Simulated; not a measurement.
**CoSi$_{6}$: single-point calculation**

CoSi$_{6}$ (slab, 7 atoms in the cell), computed with DFT, PBEsol, plane waves, PAW, spin-polarised.

The structure derives from an entry of the Crystallography Open Database. Figures and captions count atoms from 1; the log counts them from 0 in places.

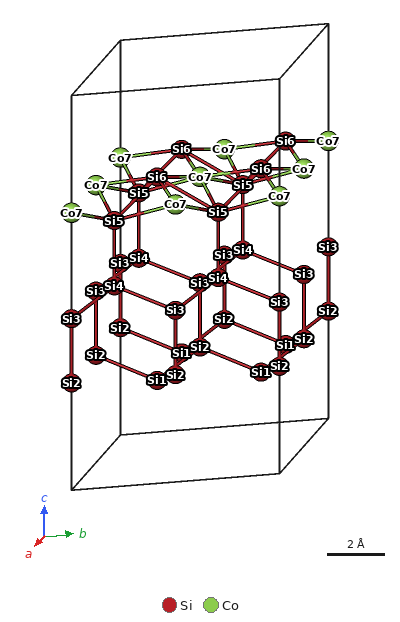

*The structure as given in the input (ball-and-stick view of the 2 × 2 repeat of the cell, with the vacuum cut short, seen slightly off an axis; atoms are numbered from 1 in the order of the input).*

### The input
```yaml
crystal:
  lattice:
    - [3.8417168264, 0.0, 0.0]
    - [-1.9208584132, 3.3270243658, 0.0]
    - [0.0, 0.0, 26.0576844708]
  atoms:
    - { symbol: Si, position: [0.3333333333, 0.6666666667, 0.3261993601] }
    - { symbol: Si, position: [0.0, 0.0, 0.3562936366] }
    - { symbol: Si, position: [0.0, 0.0, 0.4465764664] }
    - { symbol: Si, position: [0.6666666667, 0.3333333333, 0.4758004779] }
    - { symbol: Si, position: [0.6666666667, 0.3333333333, 0.5676165046] }
    - { symbol: Si, position: [0.3333333333, 0.6666666667, 0.6119479536] }
    - { symbol: Co, position: [0.0, 0.0, 0.5953299794], spin: -3.0 }
basis:
  ecutwfc: 420
kpoints:
  mp_grid: { grid: [9, 9, 1] }
hamiltonian:
  xc: pbesol
  pseudopotentials: { kind: paw, source: dft }
scf:
  occupations: { method: gaussian, width: 0.05 }
output:
  forces: true
  eigenvalues: true
magnetization:
  spin_polarized: true
efield:
  axis: 3
  dipole_correction: true
  ramp_width: 0.04
```

Command:
```bash
dft run input.yaml --threads 1 --pin off --max-ram 2560MiB --backend cpu --events-out ev --progress --plain --runs-dir out
```

### What the program printed
```
Warning: basis.ecutwfc = 420 eV is below the records' recommended 900 eV, and the density's cutoff is lower with it unless basis.ecutrho_ratio is high enough to keep the records' density cutoff: compare with a run at a higher cutoff
Engine: dft, x86_64-unknown-linux-gnu
Pseudopotentials: kind: paw
Pseudopotential: Si, paw, valence charge 4, recommended cutoff 460 eV (normal), Si.paw
Pseudopotential: Co, paw, valence charge 17, recommended cutoff 900 eV (normal), Co.paw
Functional definition: PBEsol
  exchange = pbesol_x
  correlation = pbesol_c
Crystal: 7 atoms, lattice volume = 333.056 Å³
Basis set: ecut = 420 eV, 6519 PW (Γ), exchange–correlation on 54×54×360 points (8 copies of the dense FFT grid, shifted against one another)
Bands: 29, of which v1, the nominal top of the filled ones, is band 21 counted from 1 (20 counted from 0)
Symmetry: 6 space group operations
k-points: 12 of 81 (time reversal used)
Non-local potential: Si, projectors of the file, l = 0: 2, l = 1: 3, l = 2: 1
Non-local potential: Co, projectors of the file, l = 0: 3, l = 1: 3, l = 2: 3, l = 3: 2, l = 4: 1
PAW form: soft (Blöchl's): semilocal exchange-correlation on the pseudo side does not see the compensation charge
PAW frozen core: Si, regenerated for the run's functional, and the local potential with it (the file was generated under x = pbe(κ = 0.804, μ = 0.2195149727645171), c = pbe(β = 0.06672455060314922))
PAW frozen core: Co, regenerated for the run's functional, and the local potential with it (the file was generated under x = pbe(κ = 0.804, μ = 0.2195149727645171), c = pbe(β = 0.06672455060314922))
PAW one-centre angular grid: Si, 110 points (default); XC on 64 Gauss nodes
PAW one-centre angular grid: Co, 590 points (default); XC on 64 Gauss nodes
Initial density: superposition of atomic densities (neutral atoms: chi_scale 0, normalization atom)
Starting moments: Σ|m| = 3 μB on 1 of 7 sites
Initial wavefunctions: pseudopotential atomic-orbital guess
Functional: x = pbesol(κ = 0.804, μ = 0.12345679012345678), c = pbesol(β = 0.046)
SCF iter   1: F=—  HF=-8816.501949 eV  |F-HF|=—  |Δ(HF+E_count)|=         —  Δρ=5.66e-2 (↑5.66e-2 ↓4.95e-2)  dr2=2.67e1  dr2_m=7.57e0  M=-0.566 μB ∫|m|=0.683 μB  β_m=0.37  ethr=3.10e-3  p=-0.000 e·Å  D=-7.96e-7 V/Å  ΔV_dip=0.00 eV  dr2_dipole=8.87e0  V_vac-E_F(+/−)=7.01/7.01 eV  ⟨swp⟩=13.5  Hψ=5325  notcnv=0  defer=3
Mixer restart at iter 1: flushing history
efield: sawtooth ramp at fractional position 0.9491 (placed from the atoms, in the widest stretch of the axis that holds none; the zero of the levels goes with the place), width 0.0400; the density the first Hamiltonian is built on has a dipole p = -0.000 e·Å; the dipole correction subtracts the counter field D = -7.96e-7 V/Å, which shifts the + side's vacuum level by +0.00 eV against the − side's; the planar-averaged density in the ramp window peaks in size at 3.3e-6 e/Å³
preconditioner: auto → LDOS  [metal: Δε(μ)=0.025 eV  Ē_g=7.369 eV  σ=0.050 eV  W_gap=0.26  n_scr=32 (ndim 8)  ℏωp=11.7 eV  f_vac=0.548  D(μ)=5.00/eV (n_scr^D=12)]
spin=Collinear: LDOS preconditioning applied to the charge; magnetization (m = ρ↑ − ρ↓) channel mixes plain (no charge-response kernel on spin).
SCF iter   2: F=—  HF=-8814.678068 eV  |F-HF|=—  |Δ(HF+E_count)|=    1.82e0  Δρ=4.17e-2 (↑4.17e-2 ↓3.02e-2)  dr2=1.26e1  dr2_m=3.53e0  M=-0.456 μB ∫|m|=0.526 μB  β_m=0.63  ethr=3.10e-3  p=-0.066 e·Å  D=-3.58e-2 V/Å  ΔV_dip=0.93 eV  dr2_dipole=3.58e0  V_vac-E_F(+/−)=6.75/5.82 eV  ⟨swp⟩=2.8  Hψ=1446  notcnv=0  defer=68
density mixer auto → msr1: a metal under ldos (density of states about μ 1.03 of a free-electron gas's, 32 screened modes)
SCF iter   3: F=—  HF=-8813.983096 eV  |F-HF|=—  |Δ(HF+E_count)|=   6.95e-1  Δρ=1.04e-2 (↑6.67e-3 ↓1.04e-2)  dr2=1.06e1  dr2_m=5.30e-2  M=-0.013 μB ∫|m|=0.097 μB  β_m=0.70  ethr=3.10e-3  p=-0.158 e·Å  D=-8.58e-2 V/Å  ΔV_dip=2.23 eV  dr2_dipole=5.54e0  V_vac-E_F(+/−)=6.17/3.94 eV  ⟨swp⟩=4.0  Hψ=1485  notcnv=0  defer=68
SCF iter   4: F=—  HF=-8813.715430 eV  |F-HF|=—  |Δ(HF+E_count)|=   2.68e-1  Δρ=1.02e-2 (↑5.48e-3 ↓1.02e-2)  dr2=4.26e0  dr2_m=2.52e-2  M=-0.027 μB ∫|m|=0.100 μB  β_m=0.74  ethr=3.10e-3  p=-0.066 e·Å  D=-3.58e-2 V/Å  ΔV_dip=0.93 eV  dr2_dipole=1.57e0  V_vac-E_F(+/−)=5.13/4.20 eV  ⟨swp⟩=2.2  Hψ=1012  notcnv=0  defer=71
SCF iter   5: F=—  HF=-8813.688541 eV  |F-HF|=—  |Δ(HF+E_count)|=   2.69e-2  Δρ=3.75e-3 (↑3.65e-3 ↓3.75e-3)  dr2=3.21e0  dr2_m=1.40e-2  M=-0.002 μB ∫|m|=0.084 μB  β_m=0.72  ethr=3.10e-3  p=-0.090 e·Å  D=-4.86e-2 V/Å  ΔV_dip=1.27 eV  dr2_dipole=1.77e0  V_vac-E_F(+/−)=5.69/4.42 eV  ⟨swp⟩=2.0  Hψ=999  notcnv=0  defer=82
SCF iter   6: F=—  HF=-8813.591146 eV  |F-HF|=—  |Δ(HF+E_count)|=   9.74e-2  Δρ=2.41e-3 (↑9.94e-4 ↓2.41e-3)  dr2=2.99e-1  dr2_m=3.98e-3  M=0.012 μB ∫|m|=0.110 μB  β_m=0.74  ethr=3.10e-3  p=-0.039 e·Å  D=-2.12e-2 V/Å  ΔV_dip=0.55 eV  dr2_dipole=1.44e-1  V_vac-E_F(+/−)=5.16/4.61 eV  ⟨swp⟩=1.5  Hψ=889  notcnv=0  defer=73
SCF iter   7: F=—  HF=-8813.587699 eV  |F-HF|=—  |Δ(HF+E_count)|=   3.45e-3  Δρ=7.58e-4 (↑4.18e-4 ↓7.58e-4)  dr2=5.43e-3  dr2_m=7.07e-4  M=0.069 μB ∫|m|=0.156 μB  β_m=0.87  ethr=7.30e-4  p=-0.030 e·Å  D=-1.60e-2 V/Å  ΔV_dip=0.42 eV  dr2_dipole=1.92e-3  V_vac-E_F(+/−)=5.13/4.71 eV  ⟨swp⟩=1.7  Hψ=721  notcnv=0  defer=74
SCF iter   8: F=—  HF=-8813.589793 eV  |F-HF|=—  |Δ(HF+E_count)|=   2.09e-3  Δρ=5.31e-4 (↑3.87e-4 ↓5.31e-4)  dr2=1.54e-3  dr2_m=6.17e-4  M=0.160 μB ∫|m|=0.249 μB  β_m=0.93  ethr=1.33e-5  p=-0.027 e·Å  D=-1.47e-2 V/Å  ΔV_dip=0.38 eV  dr2_dipole=2.98e-4  V_vac-E_F(+/−)=5.16/4.78 eV  ⟨swp⟩=2.4  Hψ=1213  notcnv=0  defer=70
SCF iter   9: F=—  HF=-8813.596632 eV  |F-HF|=—  |Δ(HF+E_count)|=         —  Δρ=1.09e-3 (↑6.39e-4 ↓1.09e-3)  dr2=1.59e-2  dr2_m=2.18e-3  M=0.238 μB ∫|m|=0.454 μB  β_m=0.93  ethr=3.76e-6  p=-0.024 e·Å  D=-1.31e-2 V/Å  ΔV_dip=0.34 eV  dr2_dipole=6.61e-3  V_vac-E_F(+/−)=5.15/4.80 eV  ⟨swp⟩=3.2  Hψ=1322  notcnv=0  defer=70
SCF iter  10: F=—  HF=-8813.603834 eV  |F-HF|=—  |Δ(HF+E_count)|=   7.20e-3  Δρ=1.29e-3 (↑7.43e-4 ↓1.29e-3)  dr2=1.30e-2  dr2_m=2.99e-3  M=0.293 μB ∫|m|=0.669 μB  β_m=0.18  ethr=3.76e-6  p=-0.024 e·Å  D=-1.29e-2 V/Å  ΔV_dip=0.34 eV  dr2_dipole=4.89e-3  V_vac-E_F(+/−)=5.14/4.81 eV  ⟨swp⟩=3.3  Hψ=1455  notcnv=0  defer=70
SCF iter  11: F=—  HF=-8813.607041 eV  |F-HF|=—  |Δ(HF+E_count)|=   3.21e-3  Δρ=6.91e-4 (↑5.61e-4 ↓6.91e-4)  dr2=1.53e-3  dr2_m=1.09e-3  M=0.312 μB ∫|m|=0.778 μB  β_m=0.28  ethr=3.76e-6  p=-0.025 e·Å  D=-1.35e-2 V/Å  ΔV_dip=0.35 eV  dr2_dipole=3.93e-4  V_vac-E_F(+/−)=5.15/4.80 eV  ⟨swp⟩=2.6  Hψ=1375  notcnv=0  defer=68
SCF iter  12: F=—  HF=-8813.609728 eV  |F-HF|=—  |Δ(HF+E_count)|=   2.69e-3  Δρ=5.90e-4 (↑4.74e-4 ↓5.90e-4)  dr2=2.25e-3  dr2_m=7.82e-4  M=0.351 μB ∫|m|=0.988 μB  β_m=0.62  ethr=3.73e-6  p=-0.024 e·Å  D=-1.30e-2 V/Å  ΔV_dip=0.34 eV  dr2_dipole=6.64e-4  V_vac-E_F(+/−)=5.17/4.83 eV  ⟨swp⟩=3.9  Hψ=1811  notcnv=0  defer=68
SCF iter  13: F=—  HF=-8813.609128 eV  |F-HF|=—  |Δ(HF+E_count)|=   6.00e-4  Δρ=5.12e-4 (↑4.25e-4 ↓5.12e-4)  dr2=4.77e-4  dr2_m=6.58e-4  M=0.325 μB ∫|m|=0.842 μB  β_m=0.59  ethr=3.73e-6  p=-0.024 e·Å  D=-1.31e-2 V/Å  ΔV_dip=0.34 eV  dr2_dipole=9.90e-5  V_vac-E_F(+/−)=5.15/4.81 eV  ⟨swp⟩=3.5  Hψ=1647  notcnv=0  defer=68
SCF iter  14: F=—  HF=-8813.609640 eV  |F-HF|=—  |Δ(HF+E_count)|=   5.12e-4  Δρ=3.89e-4 (↑3.34e-4 ↓3.89e-4)  dr2=2.29e-4  dr2_m=3.93e-4  M=0.328 μB ∫|m|=0.863 μB  β_m=0.64  ethr=1.16e-6  p=-0.024 e·Å  D=-1.28e-2 V/Å  ΔV_dip=0.33 eV  dr2_dipole=5.09e-5  V_vac-E_F(+/−)=5.15/4.81 eV  ⟨swp⟩=2.3  Hψ=1038  notcnv=0  defer=68
SCF iter  15: F=—  HF=-8813.610486 eV  |F-HF|=—  |Δ(HF+E_count)|=   8.46e-4  Δρ=5.76e-5 (↑5.76e-5 ↓4.11e-5)  dr2=1.96e-5  dr2_m=6.45e-6  M=0.339 μB ∫|m|=0.925 μB  β_m=0.67  ethr=5.59e-7  p=-0.023 e·Å  D=-1.25e-2 V/Å  ΔV_dip=0.32 eV  dr2_dipole=9.97e-6  V_vac-E_F(+/−)=5.15/4.83 eV  ⟨swp⟩=3.4  Hψ=1506  notcnv=0  defer=68
SCF iter  16: F=—  HF=-8813.610503 eV  |F-HF|=—  |Δ(HF+E_count)|=   1.68e-5  Δρ=2.79e-5 (↑2.79e-5 ↓1.62e-5)  dr2=1.14e-5  dr2_m=1.42e-6  M=0.341 μB ∫|m|=0.931 μB  β_m=0.73  ethr=4.77e-8  p=-0.023 e·Å  D=-1.24e-2 V/Å  ΔV_dip=0.32 eV  dr2_dipole=5.95e-6  V_vac-E_F(+/−)=5.15/4.83 eV  ⟨swp⟩=2.2  Hψ=1091  notcnv=0  defer=68
SCF iter  17: F=—  HF=-8813.610495 eV  |F-HF|=—  |Δ(HF+E_count)|=   7.60e-6  Δρ=4.67e-5 (↑4.37e-5 ↓4.67e-5)  dr2=7.00e-7  dr2_m=6.18e-6  M=0.340 μB ∫|m|=0.927 μB  β_m=0.86  ethr=2.78e-8  p=-0.023 e·Å  D=-1.23e-2 V/Å  ΔV_dip=0.32 eV  dr2_dipole=5.62e-9  V_vac-E_F(+/−)=5.15/4.83 eV  ⟨swp⟩=2.0  Hψ=1020  notcnv=0  defer=68
SCF iter  18: F=—  HF=-8813.610504 eV  |F-HF|=—  |Δ(HF+E_count)|=   9.47e-6  Δρ=1.97e-6 (↑1.41e-6 ↓1.97e-6)  dr2=1.95e-7  dr2_m=4.36e-9  M=0.340 μB ∫|m|=0.933 μB  β_m=0.86  ethr=1.71e-9  p=-0.023 e·Å  D=-1.23e-2 V/Å  ΔV_dip=0.32 eV  dr2_dipole=9.37e-8  V_vac-E_F(+/−)=5.15/4.83 eV  ⟨swp⟩=4.3  Hψ=1887  notcnv=0  defer=68
SCF iter  19: F=—  HF=-8813.610504 eV  |F-HF|=—  |Δ(HF+E_count)|=   8.72e-9  Δρ=4.51e-7 (↑3.98e-7 ↓4.51e-7)  dr2=1.81e-9  dr2_m=3.16e-10  M=0.341 μB ∫|m|=0.933 μB  β_m=0.88  ethr=4.76e-10  p=-0.023 e·Å  D=-1.23e-2 V/Å  ΔV_dip=0.32 eV  dr2_dipole=9.38e-12  V_vac-E_F(+/−)=5.15/4.83 eV  ⟨swp⟩=1.1  Hψ=698  notcnv=0  defer=68
SCF iter  20: F=-8813.610504 eV  HF=-8813.610504 eV  |F-HF|=1.71e-10  |Δ(HF+E_count)|=   3.03e-9  Δρ=1.88e-7 (↑1.88e-7 ↓1.60e-7)  dr2=3.02e-10  dr2_m=7.77e-11  M=0.341 μB ∫|m|=0.933 μB  ethr=4.43e-12  p=-0.023 e·Å  D=-1.23e-2 V/Å  ΔV_dip=0.32 eV  dr2_dipole=1.05e-10  V_vac-E_F(+/−)=5.15/4.83 eV  ⟨swp⟩=14.5  Hψ=4254  notcnv=0
SCF 1 converged in 20 iterations: F = -8813.610504 eV  dr2 = 3.02e-10
  greatest PAW one-centre occupation: 0.986 electrons in one spin orbital (limit 2), on the Co atom at site 6 (counted from 0), in its partial waves of l = 0
```

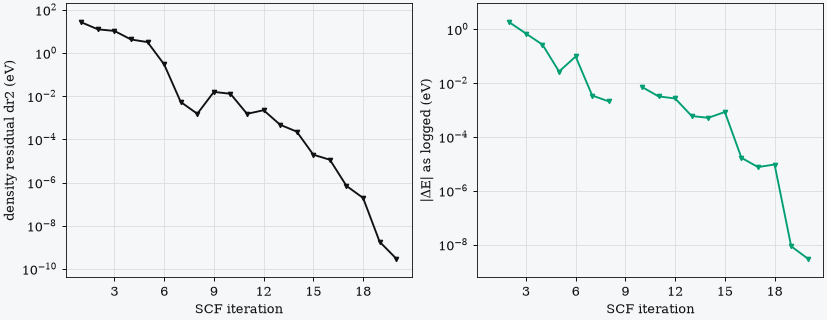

*Convergence of the self-consistent field: density residual dr2 and size of the energy change against the SCF iteration.*

The residual comes down, with one marked jump up, by a factor of about 10, at step 9.

```
SCF converged after 20 iterations
Magnetization: 0.3405 μB (20.6703 up, 20.3297 down)
Absolute magnetization: 0.9358 μB (∫|ρ↑−ρ↓|, with the PAW one-centre terms)
Spin contamination: 0.2487 ħ² per cell (⟨S²⟩ above its minimum at these occupations)
Per-site moments (μB) at R_I (Å): [(0.16720320761018828, 0.9704316144465518), (0.021072780989521638, 0.9704316144465518), (0.028004570266747273, 0.9673537179646412), (-0.007485880861504623, 0.9673537179646412), (-0.006359494323609158, 0.962203906069409), (-0.019734227204364265, 0.9322050539937331), (-0.13333786376786366, 0.9322050539937331)]
Free energy (F): -8813.610504 eV
Harris-Foulkes:  -8813.610504 eV  (|F-HF|=1.71e-10)
Internal energy: -8813.607514 eV  (E = F + TS)
E sigma→0 (E₀):  -8813.609009 eV
Entropy (-TS):   -0.002991 eV (-0.427 meV/atom)
Fermi energy:    -0.259607 eV
Dipole field:    D = -0.012268 V/Å  (p = -0.022580 e·Å, saw-weighted, corrected)
Work function:   Φ+ = 5.1491 eV   Φ− = 4.8295 eV
Levels:          The Fermi level and band energies are counted from a zero that moves with the ramp; work functions are not
--- Per-component energies (eV) ---
  E_band       = -684.601003
  E_kinetic    = 974.926061
  E_local      = -27950.731381  (includes V_loc(G=0)·N_el)
  E_nonlocal   = 740.048252
  E_hartree    = 13126.376086
  E_xc         = -521.656843
  E_vxc        = -491.834984  (∫ρ·V_xc dr)
  E_paw        = -4295.181092  (= ΣΔE_a)
  E_vpaw       = -210.411387  (= ΣTr[D̂ρ^β])
  E_aug_tail   = 0.000202  (compensation charges beyond the density's cutoff)
  E_efield     = 0.000139  (sawtooth field / dipole correction)
  E_vefield    = 0.648031  (∫n·V_field dr)
  E_ewald      = 9112.233882
  E_core_change = 0.377180  (= ΣΔE_core)
  E_smearing   = -0.002991  (= −TS)
  E_closure    = 0.000000  (closes the sum)
  Σ components = -8813.610504   (vs F -8813.610504, Δ=0.00e0)
--- Forces (eV/Å), atoms counted from 1 ---
  atom   1  Si     0.00000000    -0.00000000     0.51947511
  atom   2  Si    -0.00000000     0.00000000    -0.69112704
  atom   3  Si     0.00000000    -0.00000000     0.16559449
  atom   4  Si    -0.00000000     0.00000000    -0.00449433
  atom   5  Si    -0.00000000     0.00000000     0.00784349
  atom   6  Si     0.00000000    -0.00000000    -0.00381254
  atom   7  Co    -0.00000000     0.00000000     0.00651437
  max |Σ_I F_I| component: 6.45e-6 eV/Å
--- Band table (eV; the first three rows and the last of 24) ---
  k-point 0 ↑: bands = ["-95.2183", "-58.5887", "-58.5887", "-58.1413", "-12.0492", "-11.4647", "-10.3982", "-6.5291", "-4.4464", "-3.9694", "-3.9694", "-2.1090", "-1.3059", "-1.3059", "-1.0724", "-1.0724", "-0.7592", "-0.4729", "-0.4729", "0.5803", "1.4707", "1.6572", "1.6572", "2.1605", "2.5088", "2.6090", "2.6090", "3.2053", "3.2053"]
  k-point 1 ↑: bands = ["-95.2183", "-58.6038", "-58.5985", "-58.1315", "-11.8984", "-11.3154", "-10.2532", "-6.4754", "-4.6186", "-4.0404", "-3.9158", "-2.2555", "-2.0642", "-1.4963", "-1.4963", "-1.2053", "-1.1812", "-0.6744", "-0.6205", "0.3209", "0.6721", "0.9530", "1.9359", "2.2647", "2.6048", "3.0503", "3.2647", "3.5957", "3.7353"]
  k-point 2 ↑: bands = ["-95.2183", "-58.6061", "-58.6005", "-58.1349", "-11.4548", "-10.8745", "-9.8260", "-6.4685", "-5.2429", "-4.1804", "-3.6969", "-3.6704", "-2.9921", "-2.0058", "-1.9657", "-1.4100", "-1.2867", "-1.0770", "-0.7350", "-0.4341", "-0.0317", "0.0062", "1.6053", "2.2281", "2.4961", "3.4732", "3.7583", "4.1601", "4.6094"]
  k-point 11 ↓: bands = ["-95.3685", "-58.7053", "-58.7051", "-58.3330", "-9.0253", "-8.7975", "-8.2187", "-7.3509", "-7.3016", "-6.8576", "-5.5003", "-4.4470", "-4.2111", "-3.2795", "-2.9175", "-2.6976", "-1.9754", "-1.5561", "-1.1518", "-0.9560", "-0.0410", "1.0057", "1.0224", "2.4508", "3.2185", "3.7952", "4.4069", "5.7657", "5.8383"]
```

### Results in brief

```csv
quantity,value
outcome,converged
electrons treated,41
free energy,−8813.6105 eV
Fermi energy,−0.260 eV
gap on the k-point mesh,none (metallic)
net moment of the cell,0.34 μB
integrated absolute moment,0.94 μB
largest force (length of the vector),0.691 eV/Å
hardware,"1 thread of Intel Xeon @ 2.90GHz (Ice Lake), 64 GiB of memory available, shared host"
wall time,42 s
peak memory,0.65 GiB
```

### Notes

Settings chosen away from the usual ones: hamiltonian.pseudopotentials set to {"kind": "paw", "source": "dft"}. These settings are looser than, or depart from, a standard set-up, so the numbers are not reference values for this system. Warnings of the run: the cutoff is below the recommended one.
